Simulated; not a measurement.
# A two-dimensional sheet of SnO: thickness against lattice constant, part 4 of 4

A grid of calculations on a two-dimensional sheet of SnO (4 atoms in the cell), to see where the energy is lowest and how it rises around there.

DFT PBE+D3(BJ), scalar-relativistic, plane waves, PAW.

## Step 11: Grid point (3.821 Å, 2.200 Å)

Input file input.yaml:

```yaml
crystal:
  lattice:
    - [3.821, 0.0, 0.0]
    - [0.0, 3.821, 0.0]
    - [0.0, 0.0, 30.6334027786]
  atoms:
    - { symbol: Sn, position: [0.5, 0.0, 0.4640914851] }
    - { symbol: O, position: [0.0, 0.0, 0.5] }
    - { symbol: O, position: [0.5, 0.5, 0.5] }
    - { symbol: Sn, position: [0.0, 0.5, 0.5359085149] }
  periodic: [true, true, false]
basis:
  ecutwfc: 420
kpoints:
  mp_grid: { grid: [6, 6, 1] }
hamiltonian:
  xc: pbe
  dispersion: d3bj
scf:
  occupations: { method: gaussian, width: 0.02 }
output:
  forces: true
  stress: true
  eigenvalues: true
```

Launch:

```bash
dft run input.yaml --threads 1 --pin off --max-ram 3072MiB --backend cpu --events-out ev --progress --plain --runs-dir out
```

The program printed:

```text
Warning: RAYON_NUM_THREADS=1 ignored (pool sized by the plan → 1); use --threads N
Engine: dft, x86_64-unknown-linux-gnu
Pseudopotentials: kind: paw
Pseudopotential: Sn, paw, valence charge 14, recommended cutoff 420 eV (normal), Sn.paw
Pseudopotential: O, paw, valence charge 6, recommended cutoff 420 eV (normal), O.paw
Functional definition: PBE
  parameter kappa = 0.804
  parameter beta = 0.06672455060314922
  exchange = pbe_x(kappa = kappa, mu = beta*pi^2/3)
  correlation = pbe_c(beta = beta)
Crystal: 4 atoms, lattice volume = 447.249 Å³
Basis set: ecut = 420 eV, 8719 PW (Γ), exchange–correlation on 54×54×432 points (8 copies of the dense FFT grid, shifted against one another)
Bands: 24, of which v1, the nominal top of the filled ones, is band 20 counted from 1 (19 counted from 0)
Symmetry: 16 space group operations
Space group: P4/nmm (ITA 129), of the structure as read, at distance tolerance 7.6e-5 Å
k-points: 10 of 36
Non-local potential: Sn, projectors of the file, l = 0: 2, l = 1: 2, l = 2: 2, l = 3: 2
Non-local potential: O, projectors of the file, l = 0: 2, l = 1: 2, l = 2: 1
PAW form: soft (Blöchl's): semilocal exchange-correlation on the pseudo side does not see the compensation charge
PAW one-centre angular grid: Sn, 590 points (default); XC on 64 Gauss nodes
PAW one-centre angular grid: O, 110 points (default); XC on 64 Gauss nodes
Initial density: superposition of atomic densities (neutral atoms: chi_scale 0, normalization atom), corrected by the library's trained network
Initial wavefunctions: pseudopotential atomic-orbital guess
Functional: x = pbe(κ = 0.804, μ = 0.2195149727645171), c = pbe(β = 0.06672455060314922)
SCF iter   1: F=—  HF=-13183.681709 eV  |F-HF|=—  |Δ(HF+E_count)|=         —  Δρ=1.13e-3  dr2=1.51e-2  ethr=1.77e-3  ⟨swp⟩=10.3  Hψ=1533  notcnv=0
preconditioner: auto → Resta (q_TF=auto, 1.824 Å⁻¹)  ε∞=1.4  [insulator: Δε(μ)=2.729 eV  Ē_g=17.816 eV  σ=0.020 eV  W_gap=1.00  n_scr=44 (ndim 8)  ℏωp=11.1 eV  f_vac=0.792  D(μ)=0.00/eV (n_scr^D=0)  ε∞_Penn≈1.4  vacuum switching on, ρ_ref=2.3e-2 e/Å³]
SCF iter   2: F=—  HF=-13183.686499 eV  |F-HF|=—  |Δ(HF+E_count)|=   4.79e-3  Δρ=1.24e-3  dr2=8.60e-3  ethr=3.79e-5  ⟨swp⟩=4.7  Hψ=732  notcnv=0
SCF iter   3: F=—  HF=-13183.685651 eV  |F-HF|=—  |Δ(HF+E_count)|=   8.49e-4  Δρ=3.44e-4  dr2=6.27e-4  ethr=2.15e-5  ⟨swp⟩=3.6  Hψ=473  notcnv=0
SCF iter   4: F=—  HF=-13183.687550 eV  |F-HF|=—  |Δ(HF+E_count)|=   1.90e-3  Δρ=1.09e-4  dr2=9.20e-5  ethr=1.57e-6  ⟨swp⟩=4.1  Hψ=534  notcnv=0
SCF iter   5: F=—  HF=-13183.687633 eV  |F-HF|=—  |Δ(HF+E_count)|=   8.25e-5  Δρ=3.06e-5  dr2=4.49e-6  ethr=2.30e-7  ⟨swp⟩=3.9  Hψ=594  notcnv=0
SCF iter   6: F=—  HF=-13183.687636 eV  |F-HF|=—  |Δ(HF+E_count)|=   3.16e-6  Δρ=7.85e-6  dr2=3.37e-7  ethr=1.12e-8  ⟨swp⟩=3.4  Hψ=553  notcnv=0
SCF iter   7: F=-13183.687637 eV  HF=-13183.687637 eV  |F-HF|=8.28e-8  |Δ(HF+E_count)|=   1.17e-6  Δρ=9.36e-7  dr2=3.51e-9  ethr=2.50e-10  ⟨swp⟩=12.5  Hψ=1471  notcnv=0
SCF 1 converged in 7 iterations: F = -13183.687637 eV  dr2 = 3.51e-9
SCF converged after 7 iterations
Free energy (F): -13183.687637 eV
Harris-Foulkes:  -13183.687637 eV  (|F-HF|=8.28e-8)
Internal energy: -13183.687637 eV  (E = F + TS)
E sigma→0 (E₀):  -13183.687637 eV
Fermi energy:    -4.040323 eV
--- Per-component energies (eV) ---
  E_band       = -754.441324
  E_kinetic    = 726.066382
  E_local      = -66728.624126  (includes V_loc(G=0)·N_el)
  E_nonlocal   = 32.123988
  E_hartree    = 33188.851745
  E_xc         = -913.449855
  E_vxc        = -381.020413  (∫ρ·V_xc dr)
  E_paw        = -8588.295174  (= ΣΔE_a)
  E_vpaw       = -780.693305  (= ΣTr[D̂ρ^β])
  E_aug_tail   = 0.004852  (compensation charges beyond the density's cutoff)
  E_ewald      = 29100.188953
  E_disp       = -0.554403  (pairwise vdW)
  E_smearing   = -0.000000  (= −TS)
  E_closure    = -0.000000  (closes the sum)
  Σ components = -13183.687637   (vs F -13183.687637, Δ=0.00e0)
--- Forces (eV/Å), atoms counted from 1 ---
  atom   1  Sn     0.00000000     0.00000000    -1.52301184
  atom   2  O      0.00000000     0.00000000     0.00000000
  atom   3  O      0.00000000     0.00000000    -0.00000000
  atom   4  Sn     0.00000000     0.00000000     1.52301184
  max |Σ_I F_I| component: 0.00e0 eV/Å
--- 2D stress c σ (N/m, compression-positive) ---
        2.338734       0.000000       0.000000
        0.000000       2.338734       0.000000
        0.000000       0.000000       0.000000
  P = ½ c Tr σ = 2.3387 N/m
--- Band table (eV; the first three rows and the last of 10) ---
  k-point 0: bands = ["-26.3249", "-25.7908", "-25.7766", "-25.7766", "-25.7393", "-25.7189", "-25.7176", "-25.6877", "-25.6678", "-25.6678", "-24.6837", "-21.9389", "-12.5056", "-10.7628", "-10.7628", "-9.0368", "-7.8863", "-7.7423", "-7.7423", "-5.4375", "-2.6820", "-2.4551", "-0.2046", "-0.0864"]
  k-point 1: bands = ["-26.3097", "-25.8555", "-25.7782", "-25.7699", "-25.7652", "-25.7484", "-25.7089", "-25.6858", "-25.6659", "-25.6568", "-24.4287", "-22.0836", "-12.4933", "-10.7045", "-10.5876", "-9.6876", "-8.1379", "-7.9814", "-7.3966", "-5.4090", "-2.0826", "-1.8504", "-0.7655", "0.0770"]
  k-point 2: bands = ["-26.2661", "-26.0453", "-25.7806", "-25.7658", "-25.7533", "-25.7411", "-25.6829", "-25.6796", "-25.6657", "-25.6536", "-23.8494", "-22.5111", "-12.3628", "-10.8762", "-10.3280", "-10.0936", "-8.7269", "-8.5999", "-6.7521", "-5.4657", "-1.8266", "-1.5035", "-0.5893", "-0.2572"]
  k-point 9: bands = ["-26.2293", "-26.2293", "-25.7568", "-25.7568", "-25.7272", "-25.7272", "-25.6518", "-25.6518", "-25.6451", "-25.6451", "-22.9047", "-22.9047", "-13.5548", "-13.5548", "-9.6851", "-9.6851", "-7.0431", "-7.0431", "-6.0480", "-6.0480", "-2.1902", "-2.1902", "-0.0136", "-0.0136"]
```

Wall time 7.6 s (1 thread of AMD EPYC 7R43 (Zen 3), shared host); peak memory 0.58 GiB.

This gives gap on the mesh 2.72 eV; ionisation potential 5.40 eV; electron affinity 2.68 eV.

## Step 12: The run at (3.617 Å, 2.528 Å)

Input file input.yaml:

```yaml
crystal:
  lattice:
    - [3.617, 0.0, 0.0]
    - [0.0, 3.617, 0.0]
    - [0.0, 0.0, 30.6334027786]
  atoms:
    - { symbol: Sn, position: [0.5, 0.0, 0.458737852] }
    - { symbol: O, position: [0.0, 0.0, 0.5] }
    - { symbol: O, position: [0.5, 0.5, 0.5] }
    - { symbol: Sn, position: [0.0, 0.5, 0.541262148] }
  periodic: [true, true, false]
basis:
  ecutwfc: 420
kpoints:
  mp_grid: { grid: [6, 6, 1] }
hamiltonian:
  xc: pbe
  dispersion: d3bj
scf:
  occupations: { method: gaussian, width: 0.02 }
output:
  forces: true
  stress: true
  eigenvalues: true
```

Launch:

```bash
dft run input.yaml --threads 1 --pin off --max-ram 3072MiB --backend cpu --events-out ev --progress --plain --runs-dir out
```

The program printed, shortened:

```text
Warning: RAYON_NUM_THREADS=1 ignored (pool sized by the plan → 1); use --threads N
[...]
[... 4 set-up lines as earlier in the session ...]
[...]
Crystal: 4 atoms, lattice volume = 400.767 Å³
[...]
  atom   2  O      0.00000000     0.00000000    -0.00000000
  atom   3  O     -0.00000000     0.00000000     0.00000000
  atom   4  Sn    -0.00000000     0.00000000    -0.42705984
[...]
--- 2D stress c σ (N/m, compression-positive) ---
        4.725964       0.000000       0.000000
        0.000000       4.725964       0.000000
        0.000000       0.000000       0.000000
  P = ½ c Tr σ = 4.7260 N/m
--- Band table (eV; the first three rows and the last of 10) ---
[... band rows left out ...]
[...]
  ° read free of the cell's end (the report's vacuum.weakly_bound_levels)
```

Run time: 7 s. Hardware: 1 thread of AMD EPYC 7R43 (Zen 3), shared host; peak memory 0.57 GiB.

This gives gap on the mesh 3.07 eV; ionisation potential 5.67 eV; electron affinity 2.59 eV.

## Step 13: Point (3.821 Å, 2.364 Å)

Input file input.yaml:

```yaml
crystal:
  lattice:
    - [3.821, 0.0, 0.0]
    - [0.0, 3.821, 0.0]
    - [0.0, 0.0, 30.6334027786]
  atoms:
    - { symbol: Sn, position: [0.5, 0.0, 0.4614146685] }
    - { symbol: O, position: [0.0, 0.0, 0.5] }
    - { symbol: O, position: [0.5, 0.5, 0.5] }
    - { symbol: Sn, position: [0.0, 0.5, 0.5385853315] }
  periodic: [true, true, false]
basis:
  ecutwfc: 420
kpoints:
  mp_grid: { grid: [6, 6, 1] }
hamiltonian:
  xc: pbe
  dispersion: d3bj
scf:
  occupations: { method: gaussian, width: 0.02 }
output:
  forces: true
  stress: true
  eigenvalues: true
```

Launch:

```bash
dft run input.yaml --threads 1 --pin off --max-ram 3072MiB --backend cpu --events-out ev --progress --plain --runs-dir out
```

The program printed, shortened:

```text
[...]
SCF converged after 8 iterations
an eigenvalue changed by more than its tolerance at an iteration that met the thresholds in force, so the SCF went on 1 time: the last check found none over its tolerance
Free energy (F): -13183.811262 eV
[...]
E sigma→0 (E₀):  -13183.811262 eV
Fermi energy:    -3.847907 eV
[...]
--- Forces (eV/Å), atoms counted from 1 ---
[...]
  atom   3  O     -0.00000000     0.00000000     0.00000000
  atom   4  Sn     0.00000000     0.00000000    -0.00186167
[...]
--- 2D stress c σ (N/m, compression-positive) ---
       -0.012456       0.000000       0.000000
        0.000000      -0.012456       0.000000
        0.000000       0.000000       0.000000
  P = ½ c Tr σ = -0.0125 N/m
--- Band table (eV; the first three rows and the last of 10) ---
[... band rows left out ...]
[...]
  ° read free of the cell's end (the report's vacuum.weakly_bound_levels)
```

It took 8.9 s on 1 thread of AMD EPYC 7R43 (Zen 3), shared host; peak memory 0.6 GiB.

This gives gap on the mesh 3.11 eV; ionisation potential 5.40 eV; electron affinity 2.29 eV.

## Step 14: Point (4.024 Å, 2.528 Å)

Input file input.yaml:

```yaml
crystal:
  lattice:
    - [4.024, 0.0, 0.0]
    - [0.0, 4.024, 0.0]
    - [0.0, 0.0, 30.6334027786]
  atoms:
    - { symbol: Sn, position: [0.5, 0.0, 0.458737852] }
    - { symbol: O, position: [0.0, 0.0, 0.5] }
    - { symbol: O, position: [0.5, 0.5, 0.5] }
    - { symbol: Sn, position: [0.0, 0.5, 0.541262148] }
  periodic: [true, true, false]
basis:
  ecutwfc: 420
kpoints:
  mp_grid: { grid: [6, 6, 1] }
hamiltonian:
  xc: pbe
  dispersion: d3bj
scf:
  occupations: { method: gaussian, width: 0.02 }
output:
  forces: true
  stress: true
  eigenvalues: true
```

Launch:

```bash
dft run input.yaml --threads 1 --pin off --max-ram 3072MiB --backend cpu --events-out ev --progress --plain --runs-dir out
```

The program printed:

```text
[... 32 lines left out ...]
SCF 1 converged in 7 iterations: F = -13183.330649 eV  dr2 = 5.74e-8
SCF converged after 7 iterations
Free energy (F): -13183.330649 eV
Harris-Foulkes:  -13183.330649 eV  (|F-HF|=5.21e-8)
Internal energy: -13183.330649 eV  (E = F + TS)
E sigma→0 (E₀):  -13183.330649 eV
Fermi energy:    -3.716762 eV
--- Per-component energies (eV) ---
  E_band       = -715.237762
  E_kinetic    = 712.568790
  E_local      = -59430.543720  (includes V_loc(G=0)·N_el)
  E_nonlocal   = 30.648229
  E_hartree    = 29561.854690
  E_xc         = -909.944326
  E_vxc        = -376.033963  (∫ρ·V_xc dr)
  E_paw        = -8584.608249  (= ΣΔE_a)
  E_vpaw       = -775.614526  (= ΣTr[D̂ρ^β])
  E_aug_tail   = 0.004707  (compensation charges beyond the density's cutoff)
  E_ewald      = 25437.181474
  E_disp       = -0.492242  (pairwise vdW)
  E_smearing   = -0.000000  (= −TS)
  E_closure    = 0.000000  (closes the sum)
  Σ components = -13183.330649   (vs F -13183.330649, Δ=0.00e0)
--- Forces (eV/Å), atoms counted from 1 ---
  atom   1  Sn     0.00000000     0.00000000     1.94114087
  atom   2  O     -0.00000000     0.00000000     0.00000000
  atom   3  O     -0.00000000     0.00000000    -0.00000000
  atom   4  Sn     0.00000000     0.00000000    -1.94114087
  max |Σ_I F_I| component: 2.22e-16 eV/Å
--- 2D stress c σ (N/m, compression-positive) ---
       -5.000170       0.000000       0.000000
        0.000000      -5.000170       0.000000
        0.000000       0.000000       0.000000
  P = ½ c Tr σ = -5.0002 N/m
--- Band table (eV; the first three rows and the last of 10) ---
  k-point 0: bands = ["-25.4444", "-25.3008", "-25.2843", "-25.2683", "-25.2628", "-25.2628", "-25.2414", "-25.2244", "-25.2241", "-25.2241", "-22.3217", "-20.6879", "-11.2379", "-9.0584", "-8.5608", "-8.5608", "-6.4519", "-6.0364", "-6.0364", "-5.0849", "-2.3512", "-2.0412", "-0.0961", "-0.0500"]
  k-point 1: bands = ["-25.4348", "-25.2981", "-25.2862", "-25.2762", "-25.2638", "-25.2549", "-25.2463", "-25.2373", "-25.2253", "-25.2215", "-22.1974", "-20.7772", "-11.1716", "-9.2518", "-8.5610", "-8.4143", "-6.7061", "-6.2349", "-6.0852", "-5.0825", "-1.8069", "-1.6333 (-1.6333°)", "-0.8153", "0.1776"]
  k-point 2: bands = ["-25.4096", "-25.3219", "-25.2894", "-25.2849", "-25.2653", "-25.2646", "-25.2450", "-25.2292", "-25.2275", "-25.2192", "-21.8672", "-21.0408", "-10.9512", "-9.8359", "-8.3608", "-8.0007", "-7.1537", "-6.7502", "-6.0413", "-5.1859", "-1.7296", "-1.4635", "-0.7223", "-0.2989"]
  k-point 9: bands = ["-25.3869", "-25.3869", "-25.2931", "-25.2931", "-25.2634", "-25.2634", "-25.2219", "-25.2219", "-25.2145", "-25.2145", "-21.2903", "-21.2903", "-11.4264", "-11.4264", "-7.9491", "-7.9491", "-5.9891", "-5.9891", "-5.4810", "-5.4810", "-2.2689", "-2.2689", "-0.2815", "-0.2815"]
  ° read free of the cell's end (the report's vacuum.weakly_bound_levels)
```

It took 8 s on 1 thread of AMD EPYC 7R43 (Zen 3), shared host; peak memory 0.62 GiB.

This gives gap on the mesh 2.73 eV; ionisation potential 5.08 eV; electron affinity 2.35 eV.

## Step 15: The map

49 points were computed. Energies in meV/atom, from the lowest computed point:

| thickness: height of Sn4 above Sn1, all heights scaled alike (Å) ↓, lattice constant a of the sheet (both vectors scaled alike) (Å) → | 3.515 | 3.617 | 3.719 | 3.821 | 3.922 | 4.024 | 4.126 |
| --- | --- | --- | --- | --- | --- | --- | --- |
| 2.610 | 142 | 76 | 53 | 65 | 105 | 163 | 235 |
| 2.528 | 137 | 58 | 25 | 30 | 63 | 120 | 187 |
| 2.446 | 153 | 59 | 13 | 8 | 33 | 85 | 152 |
| 2.364 | 190 | 78 | 18 | 0 | 16 | 59 | 124 |
| 2.282 | 251 | 118 | 40 | 8 | 11 | 45 | 102 |
| 2.200 | 335 | 178 | 80 | 31 | 21 | 42 | 90 |
| 2.118 | 445 | 260 | 139 | 70 | 44 | 51 | 88 |

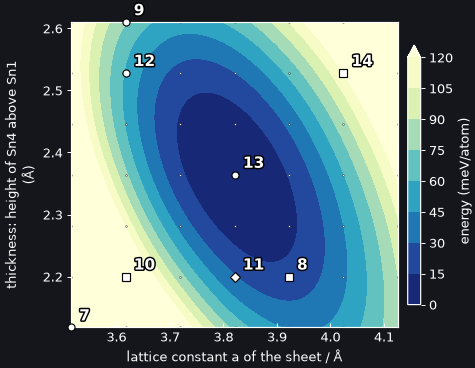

The map; numbers mark the steps of this session that print a point's run. The picture shows filled contours, dots at the grid points, one colour for all values above the top of the scale.

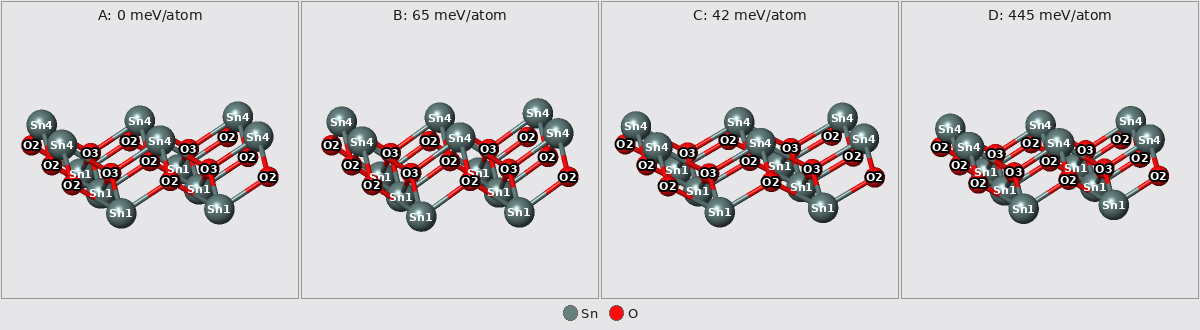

Structures on the grid, at one scale: A at (3.821 Å, 2.364 Å); B at (3.821 Å, 2.610 Å); C at (4.024 Å, 2.200 Å); D at (3.515 Å, 2.118 Å).

On the same grid, band gap on the k-mesh (eV):

| thickness: height of Sn4 above Sn1, all heights scaled alike (Å) ↓, lattice constant a of the sheet (both vectors scaled alike) (Å) → | 3.515 | 3.617 | 3.719 | 3.821 | 3.922 | 4.024 | 4.126 |
| --- | --- | --- | --- | --- | --- | --- | --- |
| 2.610 | 2.77 | 2.94 | 3.03 | 2.96 | 2.86 | 2.76 | 2.55 |
| 2.528 | 2.92 | 3.07 | 3.12 | 3.02 | 2.92 | 2.73 | 2.51 |
| 2.446 | 2.97 | 3.12 | 3.18 | 3.07 | 2.92 | 2.68 | 2.46 |
| 2.364 | 3.02 | 3.17 | 3.19 | 3.11 | 2.85 | 2.61 | 2.42 |
| 2.282 | 3.07 | 3.20 | 3.19 | 2.97 | 2.72 | 2.51 | 2.34 |
| 2.200 | 3.11 | 3.23 | 2.99 | 2.72 | 2.50 | 2.33 | 2.20 |
| 2.118 | 3.14 | 2.98 | 2.69 | 2.46 | 2.29 | 2.16 | 2.06 |

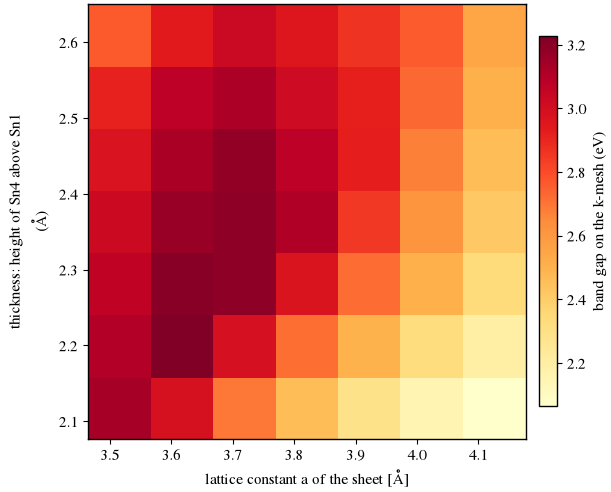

The band gap on the k-mesh over the grid. The picture shows one coloured cell a grid point.

## Step 16: Outcome

What follows sums up all 4 parts.

```
                              quantity                                                                               value
                    bulk: relaxed cell           a = 3.837 Å, b = 3.837 Å, c = 4.762 Å, α = 90.00°, β = 90.00°, γ = 90.00°
            bulk: space group (0.01 Å)                                                                    P4/nmm (No. 129)
                          bulk: volume                                                                       17.53 Å³/atom
                          lowest point                                                                  (3.821 Å, 2.364 Å)
                highest computed point                                   (3.515 Å, 2.118 Å), 445 meV/atom above the lowest
lowest point against the relaxed sheet                                                                           -0.000 eV
           band gap on the k-mesh (eV)  2.06 at (4.126 Å, 2.118 Å) to 3.23 at (3.617 Å, 2.200 Å); 3.11 at the lowest point
                   time for all points                                                    6.8 min on 1 thread, shared host
```

**Reading.** The lowest computed point is at (3.821 Å, 2.364 Å). No other kind of well shows on this grid. The highest computed point, (3.515 Å, 2.118 Å), lies 445 meV/atom above the lowest. Round the minimum the valley is somewhat tilted: raising the first coordinate shifts the best value of the second coordinate downwards (coupling k₁₂/√(k₁₁k₂₂) about 0.5).
